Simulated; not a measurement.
Field-gradient calculation of SiC

The run: field-gradient calculation of SiC (P6₃mc, 12 atoms in the cell). Method and program: DFT, r2SCAN, plane-wave PAW, default files, scalar-relativistic, no spin polarisation.

It belongs to a series of runs on one base structure; here: functional r2SCAN at the relaxed positions. Figures and captions count atoms from 1; the log counts them from 0 in places.

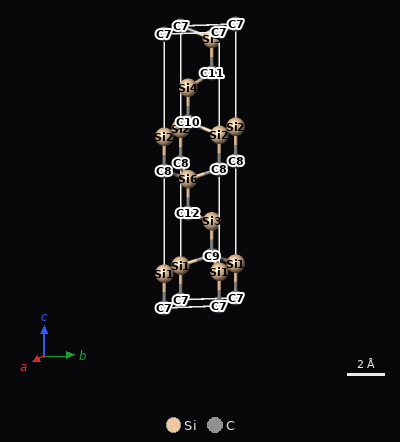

The input geometry (ball-and-stick view of the cell of the calculation, seen slightly off an axis; atoms are numbered from 1 in the order of the input).

Input
```yaml
crystal:
  lattice:
    - [3.095, 0.0, 0.0]
    - [-1.5475, 2.6803486247, 0.0]
    - [0.0, 0.0, 15.17]
  atoms:
    - { symbol: Si, position: [0.0, 0.0, 0.1250484175] }
    - { symbol: Si, position: [0.0, 0.0, 0.6250484175] }
    - { symbol: Si, position: [0.3333333333, 0.6666666667, 0.2918257721] }
    - { symbol: Si, position: [0.6666666667, 0.3333333333, 0.7918257721] }
    - { symbol: Si, position: [0.3333333333, 0.6666666667, 0.9583152776] }
    - { symbol: Si, position: [0.6666666667, 0.3333333333, 0.4583152776] }
    - { symbol: C, position: [0.0, 0.0, -0.0003283932] }
    - { symbol: C, position: [0.0, 0.0, 0.4996716068] }
    - { symbol: C, position: [0.3333333333, 0.6666666667, 0.1668332741] }
    - { symbol: C, position: [0.6666666667, 0.3333333333, 0.6668332741] }
    - { symbol: C, position: [0.3333333333, 0.6666666667, 0.8333056519] }
    - { symbol: C, position: [0.6666666667, 0.3333333333, 0.3333056519] }
kpoints:
  mp_grid: { grid: [10, 10, 2] }
scf:
  occupations: { method: fermi_dirac, width: 0.01 }
hamiltonian:
  xc: r2scan
  pseudopotentials: { kind: paw }
output:
  forces: true
  stress: true
  populations: true
  efg: { contact_densities: true }
  write_density: true
  write_potential: true
  elf: true
  volumetric_format: npy
```

Run on 1 thread of Arm Neoverse N1, 54 GiB of memory available, shared host.

Run as:
```bash
dft run input.yaml --threads 1 --pin off --max-ram 3072MiB --backend cpu --events-out ev --progress --plain --runs-dir out
```

Output
```
Engine: dft, aarch64-unknown-linux-gnu
Pseudopotentials: kind: paw
Pseudopotential: Si, paw, valence charge 4, recommended cutoff 500 eV (meta_gga), Si.paw
Pseudopotential: C, paw, valence charge 4, recommended cutoff 500 eV (meta_gga), C.paw
Functional definition: r2SCAN
  parameter k0 = 0.174
  parameter k1 = 0.065
  parameter a1 = 4.9479
  exchange = r2scan_x(k0 = k0, k1 = k1, a1 = a1)
  correlation = r2scan_c
Crystal: 12 atoms, lattice volume = 125.845 Å³
Basis set: ecut = 500 eV, 3211 PW (Γ), exchange–correlation on 96×96×480 points (64 copies of the dense FFT grid, shifted against one another)
Bands: 36, of which v1, the nominal top of the filled ones, is band 24 counted from 1 (23 counted from 0)
Symmetry: 12 space group operations
Space group: P63mc (ITA 186), of the structure as read, at distance tolerance 5.0e-5 Å
k-points: 28 of 200
Non-local potential: Si, projectors of the file, l = 0: 2, l = 1: 2, l = 2: 2
Non-local potential: C, projectors of the file, l = 0: 2, l = 1: 2, l = 2: 1
PAW form: soft (Blöchl's): semilocal exchange-correlation on the pseudo side does not see the compensation charge
PAW frozen core: Si, regenerated for the run's functional (the file was generated under x = pbe(κ = 0.804, μ = 0.2195149727645171), c = pbe(β = 0.06672455060314922))
PAW frozen core: C, regenerated for the run's functional (the file was generated under x = pbe(κ = 0.804, μ = 0.2195149727645171), c = pbe(β = 0.06672455060314922))
PAW one-centre angular grid: Si, 302 points (default); XC on 160 Gauss nodes
PAW one-centre angular grid: C, 302 points (default); XC on 239 of its mesh's 2573 points in the sphere
Initial density: superposition of atomic densities (neutral atoms: chi_scale 0, normalization atom), corrected by the library's trained network
Initial wavefunctions: pseudopotential atomic-orbital guess
Functional: x = r2scan, c = r2scan; τ floored in thin density (d = 2e-4 eV/Å³)
SCF iter   1: F=—  HF=-5347.729425 eV  |F-HF|=—  |Δ(HF+E_count)|=         —  Δρ=5.80e-3  dr2=2.73e-2  dr2_τ=1.12e0  ethr=1.77e-3  ⟨swp⟩=7.2  Hψ=5441  notcnv=0  defer=11
preconditioner: auto → none  [insulator: Δε(μ)=2.340 eV  Ē_g=12.683 eV  σ=0.010 eV  W_gap=1.00  n_scr=10 (ndim 8)  ℏωp=22.9 eV  f_vac=0.000  D(μ)=0.00/eV (n_scr^D=0)  ε∞_Penn≈4.3]
SCF iter   2: F=—  HF=-5347.986630 eV  |F-HF|=—  |Δ(HF+E_count)|=   2.57e-1  Δρ=3.99e-3  dr2=1.10e-2  dr2_τ=2.11e-4  ethr=5.69e-5  ⟨swp⟩=3.0  Hψ=2198  notcnv=0  defer=188
SCF iter   3: F=—  HF=-5347.987935 eV  |F-HF|=—  |Δ(HF+E_count)|=   1.30e-3  Δρ=1.59e-3  dr2=8.10e-3  dr2_τ=1.90e-4  ethr=2.28e-5  ⟨swp⟩=2.9  Hψ=1733  notcnv=0  defer=188
SCF iter   4: F=—  HF=-5347.986537 eV  |F-HF|=—  |Δ(HF+E_count)|=   1.40e-3  Δρ=5.23e-4  dr2=8.65e-4  dr2_τ=2.32e-5  ethr=1.69e-5  ⟨swp⟩=3.0  Hψ=1511  notcnv=0  defer=188
SCF iter   5: F=—  HF=-5347.986388 eV  |F-HF|=—  |Δ(HF+E_count)|=   1.49e-4  Δρ=1.40e-4  dr2=1.80e-5  dr2_τ=3.62e-6  ethr=1.80e-6  ⟨swp⟩=2.2  Hψ=1468  notcnv=0  defer=188
SCF iter   6: F=—  HF=-5347.986344 eV  |F-HF|=—  |Δ(HF+E_count)|=   4.36e-5  Δρ=4.60e-5  dr2=1.07e-6  dr2_τ=6.83e-8  ethr=3.76e-8  ⟨swp⟩=2.0  Hψ=1601  notcnv=0  defer=188
SCF iter   7: F=—  HF=-5347.986345 eV  |F-HF|=—  |Δ(HF+E_count)|=   7.00e-7  Δρ=1.28e-5  dr2=1.14e-7  dr2_τ=4.58e-9  ethr=2.23e-9  ⟨swp⟩=2.4  Hψ=1508  notcnv=0  defer=188
SCF iter   8: F=-5347.986345 eV  HF=-5347.986345 eV  |F-HF|=5.08e-9  |Δ(HF+E_count)|=   4.88e-8  Δρ=3.79e-6  dr2=8.76e-9  dr2_τ=3.26e-10  ethr=2.08e-10  ⟨swp⟩=14.8  Hψ=7166  notcnv=0
SCF 1 converged in 8 iterations: F = -5347.986345 eV  dr2 = 8.76e-9
  greatest PAW one-centre occupation: 0.657 electrons in one spin orbital (limit 2), on the C atom at site 7 (counted from 0), in its partial waves of l = 0
SCF converged after 8 iterations
Free energy (F): -5347.986345 eV
Harris-Foulkes:  -5347.986345 eV  (|F-HF|=5.08e-9)
Internal energy: -5347.986345 eV  (E = F + TS)
E sigma→0 (E₀):  -5347.986345 eV
Fermi energy:    10.431241 eV
--- Per-component energies (eV) ---
  E_band       = 146.389009
  E_kinetic    = 811.378445
  E_local      = -628.150565  (includes V_loc(G=0)·N_el)
  E_nonlocal   = 301.018108
  E_hartree    = 196.405931
  E_xc         = -606.534226
  E_vxc        = -709.627177  (∫ρ·V_xc dr)
  E_paw        = -3721.323805  (= ΣΔE_a)
  E_vpaw       = -54.383610  (= ΣTr[D̂ρ^β])
  E_aug_tail   = 0.000049  (compensation charges beyond the density's cutoff)
  E_vtau       = 33.341176  (kinetic-family band-sum trace: ∫τ·v_τ [+ j·A + Jᵃ·Aᵃ] dr)
  E_ewald      = -1700.173042
  E_core_change = -0.607240  (= ΣΔE_core)
  E_smearing   = -0.000000  (= −TS)
  E_closure    = 0.000000  (closes the sum)
  Σ components = -5347.986345   (vs F -5347.986345, Δ=0.00e0)
--- Forces (eV/Å), atoms counted from 1 ---
  atom   1  Si     0.00000000    -0.00000000     0.00622824
  atom   2  Si     0.00000000     0.00000000     0.00622824
  atom   3  Si     0.00000000    -0.00000000     0.00541797
  atom   4  Si     0.00000000     0.00000000     0.00541797
  atom   5  Si    -0.00000000     0.00000000     0.00131591
  atom   6  Si     0.00000000    -0.00000000     0.00131591
  atom   7  C     -0.00000000    -0.00000000    -0.00562794
  atom   8  C      0.00000000     0.00000000    -0.00562794
  atom   9  C      0.00000000     0.00000000    -0.00253390
  atom  10  C     -0.00000000    -0.00000000    -0.00253390
  atom  11  C     -0.00000000    -0.00000000    -0.00478091
  atom  12  C     -0.00000000     0.00000000    -0.00478091
  max |Σ_I F_I| component: 3.88e-5 eV/Å
--- Stress (GPa, compression-positive) ---
       -3.508228       0.000000       0.000000
        0.000000      -3.508228      -0.000000
        0.000000      -0.000000      -2.855573
  P = ⅓ Tr σ = -3.2907 GPa (-32.907 kbar)
--- PAW observables at the nuclei: V_zz in 10²¹ V/m², potentials from the cell's mean, atoms counted from 1 ---
  atom   1  Si V_zz =    -0.090087   η = 0.0000   by run symmetry: allowed
            electrostatic potential = -1361.246546 V   contact ρ = 12785.557797 e/Å³
  atom   2  Si V_zz =    -0.090087   η = 0.0000   by run symmetry: allowed
            electrostatic potential = -1361.246546 V   contact ρ = 12785.557797 e/Å³
  atom   3  Si V_zz =    +0.163084   η = 0.0000   by run symmetry: allowed
            electrostatic potential = -1361.298942 V   contact ρ = 12785.536649 e/Å³
  atom   4  Si V_zz =    +0.163084   η = 0.0000   by run symmetry: allowed
            electrostatic potential = -1361.298942 V   contact ρ = 12785.536649 e/Å³
  atom   5  Si V_zz =    +0.239106   η = 0.0000   by run symmetry: allowed
            electrostatic potential = -1361.303090 V   contact ρ = 12785.597064 e/Å³
  atom   6  Si V_zz =    +0.239106   η = 0.0000   by run symmetry: allowed
            electrostatic potential = -1361.303090 V   contact ρ = 12785.597064 e/Å³
  atom   7  C  V_zz =    +0.180103   η = 0.0000   by run symmetry: allowed
            electrostatic potential = -418.296505 V   contact ρ = 864.587338 e/Å³
  atom   8  C  V_zz =    +0.180103   η = 0.0000   by run symmetry: allowed
            electrostatic potential = -418.296505 V   contact ρ = 864.587338 e/Å³
  atom   9  C  V_zz =    +0.025107   η = 0.0000   by run symmetry: allowed
            electrostatic potential = -418.214758 V   contact ρ = 864.596995 e/Å³
  atom  10  C  V_zz =    +0.025107   η = 0.0000   by run symmetry: allowed
            electrostatic potential = -418.214758 V   contact ρ = 864.596995 e/Å³
  atom  11  C  V_zz =    -0.003488   η = 0.0000   by run symmetry: allowed
            electrostatic potential = -418.275717 V   contact ρ = 864.581100 e/Å³
  atom  12  C  V_zz =    -0.003488   η = 0.0000   by run symmetry: allowed
            electrostatic potential = -418.275717 V   contact ρ = 864.581100 e/Å³
--- Band table (eV; the first three rows and the last of 28) ---
  k-point 0: bands = ["-6.8871", "-6.3519", "-6.3156", "-4.7946", "-4.7636", "-3.3030", "0.4443", "2.7940", "2.8376", "6.7292", "6.7597", "8.0339", "8.0339", "8.2308", "8.2308", "8.3439", "8.3439", "8.8361", "8.8361", "8.9207", "8.9207", "9.2105", "9.2372", "9.2372", "14.8251", "15.0052", "15.4069", "15.9248", "15.9499", "16.3447", "16.5875", "16.5875", "16.8321", "16.8321", "17.0600", "17.1351"]
  k-point 1: bands = ["-6.7478", "-6.7478", "-5.6624", "-5.6624", "-3.8243", "-3.8243", "1.1933", "1.1933", "4.7540", "4.7540", "8.0960", "8.0960", "8.0960", "8.0960", "8.4534", "8.4534", "8.5683", "8.5683", "8.5683", "8.5683", "9.1369", "9.1369", "9.1369", "9.1369", "14.8952", "14.8952", "15.6465", "15.6465", "16.3218", "16.3218", "16.6859", "16.6859", "16.6859", "16.6859", "17.0962", "17.0962"]
  k-point 2: bands = ["-6.7093", "-6.1770", "-6.1401", "-4.6294", "-4.5982", "-3.1557", "0.6060", "2.9041", "2.9478", "6.6173", "6.6647", "7.0763", "7.4006", "7.4970", "7.6983", "7.9672", "8.0454", "8.2049", "8.2813", "8.5934", "8.6941", "8.7542", "9.0945", "9.1595", "15.1277", "15.3745", "15.5499", "16.0641", "16.1979", "16.3035", "16.5389", "16.6583", "16.8933", "16.9693", "17.1275", "17.1315"]
  k-point 27: bands = ["-2.7464", "-2.7464", "-2.2839", "-2.2839", "-1.9588", "-1.9588", "1.5118", "1.5118", "1.8311", "1.8311", "2.2109", "2.2109", "3.4020", "3.4020", "4.0539", "4.0539", "4.5470", "4.5470", "5.8029", "5.8029", "6.7504", "6.7504", "6.9872", "6.9872", "13.3719", "13.3719", "13.9786", "13.9786", "15.4341", "15.4341", "16.9750", "16.9750", "18.2308", "18.2308", "18.8982", "18.8982"]
--- Löwdin populations: 12 sites ---
  site symbol       q [e]
     0     Si      2.9066
     1     Si      2.9066
     2     Si      2.9062
     3     Si      2.9062
     4     Si      2.8916
     5     Si      2.8916
     6      C      5.0250
     7      C      5.0250
     8      C      5.0135
     9      C      5.0135
    10      C      5.0114
    11      C      5.0114
  spilling = 0.010241 (of n_electrons = 48.000000)
```

File populations.tsv
```
# site	symbol	l	j	q
# orbitals = lowdin
# n_electrons = 48.000000
# spilling = 0.010241
0	Si	0_3S	-	0.897136
0	Si	1_3P	-	2.009421
1	Si	0_3S	-	0.897136
1	Si	1_3P	-	2.009421
2	Si	0_3S	-	0.894753
2	Si	1_3P	-	2.011496
3	Si	0_3S	-	0.894753
3	Si	1_3P	-	2.011496
4	Si	0_3S	-	0.892271
4	Si	1_3P	-	1.999349
5	Si	0_3S	-	0.892271
5	Si	1_3P	-	1.999349
6	C	0_2S	-	1.177217
6	C	1_2P	-	3.847761
7	C	0_2S	-	1.177217
7	C	1_2P	-	3.847761
8	C	0_2S	-	1.174867
8	C	1_2P	-	3.838599
9	C	0_2S	-	1.174867
9	C	1_2P	-	3.838599
10	C	0_2S	-	1.173669
10	C	1_2P	-	3.837681
11	C	0_2S	-	1.173669
11	C	1_2P	-	3.837681
```

File rho_z.tsv
```
# z_ang	rho[e/angstrom^3]
# format = dft-planar-average/11
# lattice	3.095000000	0.000000000	0.000000000
# lattice	-1.547500000	2.680348625	0.000000000
# lattice	0.000000000	0.000000000	15.170000000
# sites	12
# site	14	0.000000000	0.000000000	1.896984493
# site	14	0.000000000	0.000000000	9.481984493
# site	14	0.000000000	1.786899083	4.426996963
# site	14	1.547500000	0.893449542	12.011996963
# site	14	0.000000000	1.786899083	14.537642761
# site	14	1.547500000	0.893449542	6.952642761
# site	6	0.000000000	0.000000000	-0.004981725
# site	6	0.000000000	0.000000000	7.580018275
# site	6	0.000000000	1.786899083	2.530860768
# site	6	1.547500000	0.893449542	10.115860768
# site	6	0.000000000	1.786899083	12.641246739
# site	6	1.547500000	0.893449542	5.056246739
0.000000	6.017865e-1
0.126417	5.547963e-1
0.252833	4.939099e-1
0.379250	4.268297e-1
0.505667	3.608215e-1
0.632083	3.032935e-1
0.758500	2.592047e-1
0.884917	2.298128e-1
1.011333	2.133146e-1
1.137750	2.065516e-1
1.264167	2.072532e-1
1.390583	2.160862e-1
1.517000	2.370426e-1
1.643417	2.750042e-1
1.769833	3.321825e-1
1.896250	4.055522e-1
2.022667	4.858594e-1
2.149083	5.586062e-1
2.275500	6.076380e-1
2.401917	6.218244e-1
2.528333	6.014762e-1
2.654750	5.564672e-1
2.781167	4.973381e-1
2.907583	4.313835e-1
3.034000	3.656272e-1
3.160417	3.076273e-1
3.286833	2.626723e-1
3.413250	2.323168e-1
3.539667	2.149596e-1
3.666083	2.075420e-1
3.792500	2.078430e-1
3.918917	2.165437e-1
4.045333	2.376120e-1
4.171750	2.758850e-1
4.298167	3.335123e-1
4.424583	4.073519e-1
4.551000	4.879693e-1
4.677417	5.606829e-1
4.803833	6.092499e-1
4.930250	6.226747e-1
5.056667	6.015709e-1
5.183083	5.560016e-1
5.309500	4.964958e-1
5.435917	4.303404e-1
5.562333	3.646145e-1
5.688750	3.068563e-1
5.815167	2.622506e-1
5.941583	2.322454e-1
6.068000	2.151695e-1
6.194417	2.079467e-1
6.320833	2.083933e-1
6.447250	2.172742e-1
6.573667	2.386485e-1
6.700083	2.773982e-1
6.826500	3.356308e-1
6.952917	4.100520e-1
7.079333	4.909924e-1
7.205750	5.635806e-1
7.332167	6.115679e-1
7.458583	6.240795e-1
7.585000	6.017865e-1
7.711417	5.547963e-1
7.837833	4.939099e-1
7.964250	4.268297e-1
8.090667	3.608215e-1
8.217083	3.032935e-1
8.343500	2.592047e-1
8.469917	2.298128e-1
8.596333	2.133146e-1
8.722750	2.065516e-1
8.849167	2.072532e-1
8.975583	2.160862e-1
9.102000	2.370426e-1
9.228417	2.750042e-1
9.354833	3.321825e-1
9.481250	4.055522e-1
9.607667	4.858594e-1
9.734083	5.586062e-1
9.860500	6.076380e-1
9.986917	6.218244e-1
10.113333	6.014762e-1
10.239750	5.564672e-1
10.366167	4.973381e-1
10.492583	4.313835e-1
10.619000	3.656272e-1
10.745417	3.076273e-1
10.871833	2.626723e-1
10.998250	2.323168e-1
11.124667	2.149596e-1
11.251083	2.075420e-1
11.377500	2.078430e-1
11.503917	2.165437e-1
11.630333	2.376120e-1
11.756750	2.758850e-1
11.883167	3.335123e-1
12.009583	4.073519e-1
12.136000	4.879693e-1
12.262417	5.606829e-1
12.388833	6.092499e-1
12.515250	6.226747e-1
12.641667	6.015709e-1
12.768083	5.560016e-1
12.894500	4.964958e-1
13.020917	4.303404e-1
13.147333	3.646145e-1
13.273750	3.068563e-1
13.400167	2.622506e-1
13.526583	2.322454e-1
13.653000	2.151695e-1
13.779417	2.079467e-1
13.905833	2.083933e-1
14.032250	2.172742e-1
14.158667	2.386485e-1
14.285083	2.773982e-1
14.411500	3.356308e-1
14.537917	4.100520e-1
14.664333	4.909924e-1
14.790750	5.635806e-1
14.917167	6.115679e-1
15.043583	6.240795e-1
```

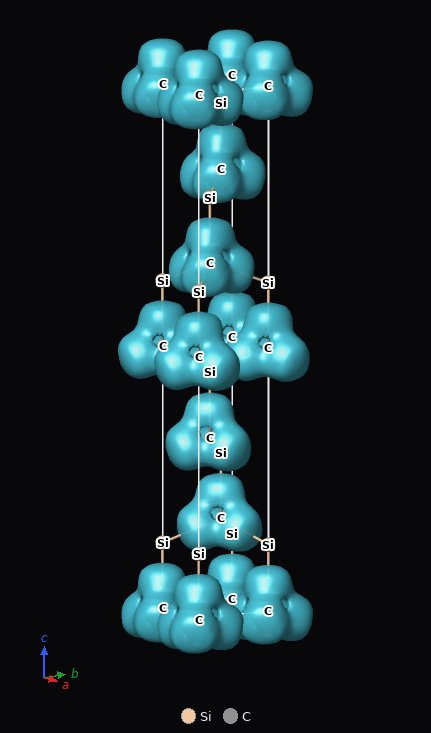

Isosurface of the electron localisation function at 0.7 (cyan), seen slightly off an axis. Core shells and regions of very low density are left out. Sticks mark near contacts. The outline is the cell set on symmetry axes. Values along the shortest contacts: Core electrons are frozen (PAW), so the fields are smoothed inside the atomic spheres.

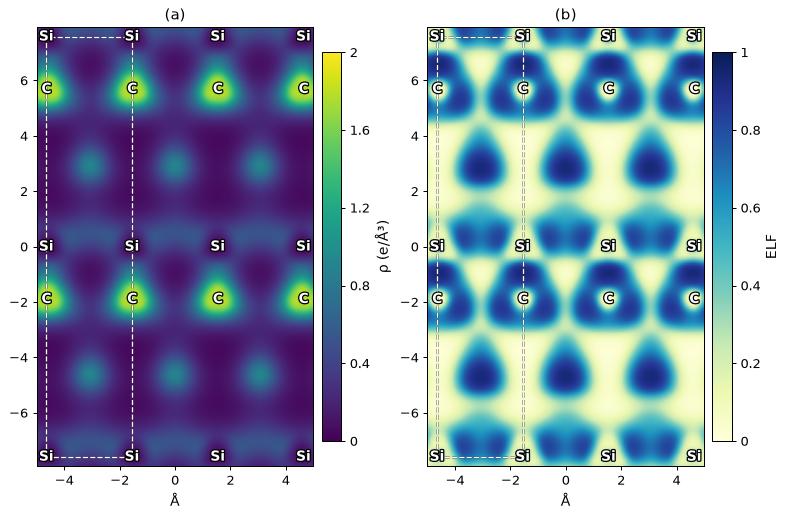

(a) valence electron density; (b) electron localisation function on the (100) plane of the conventional cell. Away from the nuclei the density in this plane falls to 0.05 e/Å³ at its lowest.

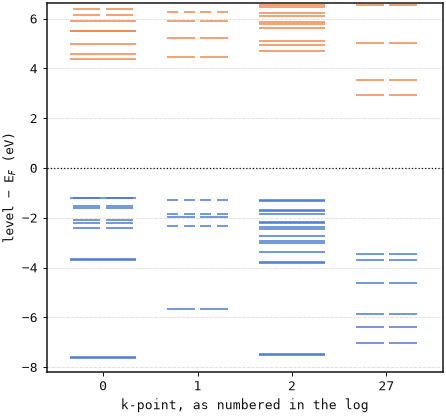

Kohn–Sham levels near the Fermi level (dotted) at the few k-points that the log prints; levels within 0.02 eV of each other stand side by side. Among these points the highest filled and lowest empty levels are 4.13 eV apart; the gap on the full mesh, 2.39 eV, has an edge at a point that isn't printed.

Key numbers

```tsv
quantity	value
outcome	converged
space group (tolerance 0.01 Å)	P6₃mc (186)
electrons treated	48
free energy	−5347.9863 eV
Fermi energy	10.431 eV
gap on the k-point mesh	2.39 eV
pressure	−3.29 GPa
field gradient V_zz (10²¹ V/m²)	Si −0.0901, Si −0.0901, Si 0.16, Si 0.16, Si 0.24, Si 0.24, C 0.18, C 0.18 (the first 8 of 12 sites)
largest force (length of the vector)	0.006 eV/Å
wall time	57 s
peak memory	0.63 GiB
```
